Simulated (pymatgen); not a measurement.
# Reading strain from powder lines: ScBiO₃

ScBiO₃ in the monoclinic space group C2, with a = 9.891 Å, b = 5.822 Å, c = 10.047 Å and β = 108.3°. Kinematic patterns for Co Kα radiation (1.7903 Å), computed for this cell and for copies with all axes scaled by −1.0 % and +2.0 %.

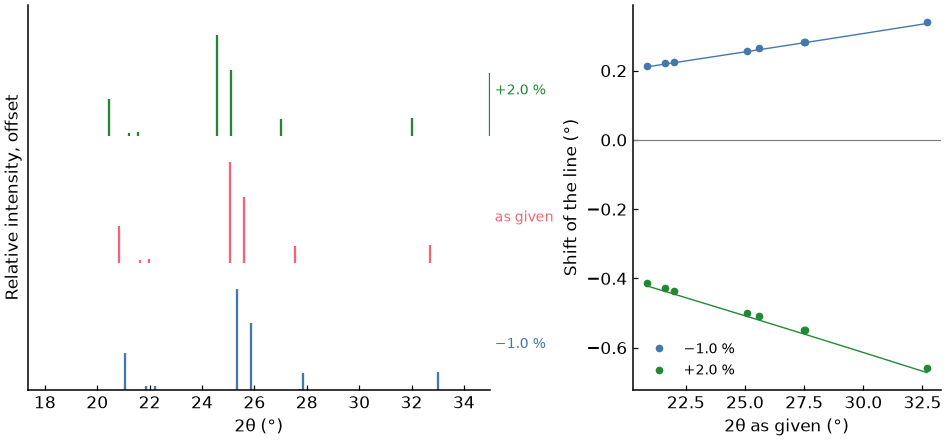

When every axis grows by 2.0 %, (110) at 20.84° moves by −0.41° and (112) at 32.69° by −0.66°. Differentiating Bragg's law gives Δ(2θ) = −2 tan θ · Δd/d (the curves on the right), so the same strain shifts lines at high angles most. That's why lattice constants are best taken from them.

Wall times of the underlying runs (pymatgen, X-ray powder pattern, ScBiO3): 3 runs, 2.5 to 2.6 s each, on 1 thread of Arm Neoverse N1, shared host.
